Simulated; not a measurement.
# Geometry relaxation of N$_{2}$

N$_{2}$, computed with RKS PBE0-D4/def2-TZVP.

Figures and captions count atoms from 1; the log counts them from 0 in places.

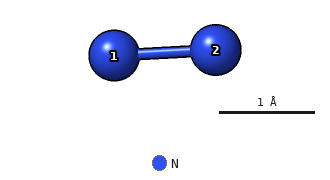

**Figure 1.** The starting structure (ball-and-stick view, seen at a tilt; atoms are numbered from 1 in the order of the input). Bond lengths as drawn: N–N 1.09 Å.

**The input**
```yaml
crystal:
  periodic: [false, false, false]
  atoms:
    - {symbol: N, position_ang: [-0.524725, -0.461270, 2.740925]}
    - {symbol: N, position_ang: [-0.812104, 0.556157, 2.476697]}
basis:
  gaussian: {orbitals: def2-TZVP}
hamiltonian: {xc: pbe0, dispersion: d4}
relax: {f_tol: 0.005, max_steps: 200}
```

Launch command:
```bash
dft run in.yaml --threads 4 --pin off --events-out ev --progress --plain --max-ram 9574MiB
```

**Log**
```
Functional definition: PBE0
  name "PBE0"
  cite "Adamo & Barone, J. Chem. Phys. 110, 6158 (1999) doi:10.1063/1.478522"
  cite "Perdew, Burke & Ernzerhof, Phys. Rev. Lett. 77, 3865 (1996) doi:10.1103/PhysRevLett.77.3865"
  parent pbe
  parameter a = 0.25
  parameter kappa = 0.804
  parameter beta = 0.06672455060314922
  exchange = (1 - a)*pbe_x(kappa = kappa, mu = beta*pi^2/3) + a*exact_x
  correlation = pbe_c(beta = beta)
310 factors; their error is unknown
mean field evaluation 1: about -2977.2123 eV, gradient 2.3e1 eV
mean field evaluation 2: about -2977.7448 eV, gradient 1.5e1 eV
mean field evaluation 4: about -2978.1695 eV, gradient 6.8e-2 eV
mean field evaluation 8: about -2978.1854 eV, gradient 3.4e-3 eV
mean field -2978.18540081 eV, -109.4462947931 hartree, gradient 3.9e-6 eV, S^2 0.000000; 0 other end points of the search recorded, 0 dependent functions left out
the calculation of the forces begins
reference -2978.18541653 eV, -109.4462953709 hartree; 7, 7 occupied and 55, 55 virtual orbitals, 310 factors
relax step   1: F+E_penalty+E_count = -2978.19339005 eV  Δ(F+E_penalty+E_count) = +0.000e0 eV  max|allowed force component| = 4.049e-2 eV/Å  Δτ_max = 0.0000 Å  (22 SCF iters, accepted)
these checks for a lower state are left out or cut short: starts, cluster_reference, orbital_swaps, neighbouring_geometries, increment
310 factors; their error is unknown
mean field evaluation 16: about -2978.1853 eV, gradient 2.5e-1 eV
mean field -2978.18540652 eV, -109.4462950031 hartree, gradient 4.7e-6 eV, S^2 0.000000; 0 other end points of the search recorded, 0 dependent functions left out
the calculation of the forces begins
reference -2978.18542224 eV, -109.4462955809 hartree; 7, 7 occupied and 55, 55 virtual orbitals, 310 factors
relax step   2: F+E_penalty+E_count = -2978.19339578 eV  Δ(F+E_penalty+E_count) = -5.722e-6 eV  max|allowed force component| = 7.511e-3 eV/Å  Δτ_max = 0.0002 Å  (28 SCF iters, accepted)
these checks for a lower state are left out or cut short: starts, cluster_reference, orbital_swaps, neighbouring_geometries, increment
310 factors; their error is unknown
mean field -2978.18540673 eV, -109.4462950107 hartree, gradient 4.7e-6 eV, S^2 0.000000; 0 other end points of the search recorded, 0 dependent functions left out
the calculation of the forces begins
reference -2978.18542245 eV, -109.4462955884 hartree; 7, 7 occupied and 55, 55 virtual orbitals, 310 factors
relax step   3: F+E_penalty+E_count = -2978.19339598 eV  Δ(F+E_penalty+E_count) = -2.037e-7 eV  max|allowed force component| = 4.740e-6 eV/Å  Δτ_max = 0.0000 Å  (28 SCF iters, accepted)
310 factors; their error is unknown
mean field evaluation 32: about -2978.1853 eV, gradient 2.5e-1 eV
```

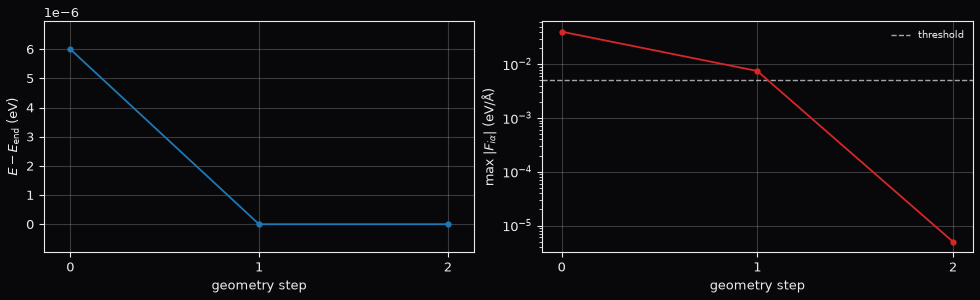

**Figure 2.** Progress of the relaxation, step by step (the first geometry is step 0 here and step 1 in the log). After 2 geometry steps the energy has fallen by next to nothing (0.0 eV). Largest force component: 0.04 eV/Å at the start, under 0.0001 eV/Å at the end. No atom moves by more than 0.005 Å after the best rigid fit.

```
mean field -2978.18540673 eV, -109.4462950107 hartree, gradient 4.7e-6 eV, S^2 0.000000; 1 other end points of the search recorded, 0 dependent functions left out
the calculation of the forces begins
reference -2978.18542245 eV, -109.4462955884 hartree; 7, 7 occupied and 55, 55 virtual orbitals, 310 factors
Total energy: -2978.19341170 eV, -109.4465891880 hartree
Atom 0 at    -0.524761    -0.461142     2.740892 Å, force    -0.000001     0.000005    -0.000001 eV/Å
Atom 1 at    -0.812068     0.556029     2.476730 Å, force     0.000001    -0.000005     0.000001 eV/Å
Dipole moment:     0.000000     0.000000    -0.000000 e Å
```

**Trajectory as extended XYZ (Å, eV, eV/Å), 3 frames, from step=1 to step=3**
```
2
Properties=species:S:1:pos:R:3:forces:R:3 step=1 energy=-2978.19339
N    -0.5247   -0.4613    2.7409   -0.0114   0.0405  -0.0105
N    -0.8121    0.5562    2.4767    0.0114  -0.0405   0.0105
2
Properties=species:S:1:pos:R:3:forces:R:3 step=2 energy=-2978.19340
N    -0.5248   -0.4611    2.7409    0.0021  -0.0075   0.0020
N    -0.8121    0.5560    2.4767   -0.0021   0.0075  -0.0020
2
Properties=species:S:1:pos:R:3:forces:R:3 step=3 energy=-2978.19340
N    -0.5248   -0.4611    2.7409    0.0000   0.0000   0.0000
N    -0.8121    0.5560    2.4767    0.0000   0.0000   0.0000
```

**Results in brief**

```json
{"quantity": "outcome", "value": "converged"}
{"quantity": "total energy", "value": "−2978.1934 eV"}
{"quantity": "mean-field energy", "value": "−2978.1854 eV"}
{"quantity": "dispersion energy", "value": "−0.0080 eV"}
{"quantity": "SCF solution under orbital rotations", "value": "stable"}
{"quantity": "largest force (length of the vector) at the end", "value": "under 0.001 eV/Å"}
{"quantity": "dipole moment", "value": "0.00 D"}
{"quantity": "hardware", "value": "4 threads of AMD EPYC, 15 GiB of memory available, shared host"}
{"quantity": "peak memory", "value": "0.45 GiB"}
```

Time and hardware: the PBE0-D4/def2-TZVP relaxation behind this (2 atoms in its input) took 0.3 s of wall time on 4 threads of AMD EPYC 9R45. The machine was shared, so the time is rough. The program was a development build.
